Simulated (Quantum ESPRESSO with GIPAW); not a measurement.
# Reading a static ¹⁵N powder pattern: LiNH₂

LiNH₂ (space group P2₁2₁2₁, No. 19). The magnetic shielding tensors come from a GIPAW calculation (PBEsol, Quantum ESPRESSO), after the atoms had been relaxed in the given cell. The plot shows what the N site would give in a powder that doesn't spin, from the shielding tensor alone; couplings to other nuclei are left out, and 1.2 ppm of broadening is added. No reference line is used, so all values count from the isotropic shift.

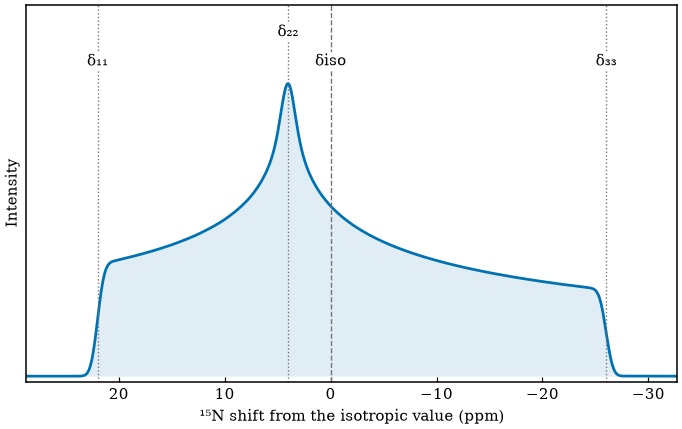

## Read from the plot

1. At which shifts do the tensor's principal values lie?
2. Where would the line stand under fast magic-angle spinning?
3. How large is the span?

## Answers

1. 22.0, 4.0 and −26.0 ppm: the two ends and the peak between them.
2. At zero, their mean.
3. 48.0 ppm.

Each N atom has two H at 1.03 Å. NMR of LiNH₂ has been measured on another structure (I4̄).

Wall times in the study that this comes from, which may hold more runs than are used here (PBEsol, LiH2N, 16 atoms, k-mesh 6×4×4, cutoff 55 Ry), all on 4 MPI ranks of Arm Neoverse V1, shared host:

| program | run | wall time |
| --- | --- | --- |
| Quantum ESPRESSO | SCF | 20 s |
| Quantum ESPRESSO's gipaw.x | NMR shieldings | 4.1 min |

Each time is that of one step. Some steps read the files of earlier runs, which need not all be listed here.

[This study's Quantum ESPRESSO runs used a patched development version (8.0dev).]
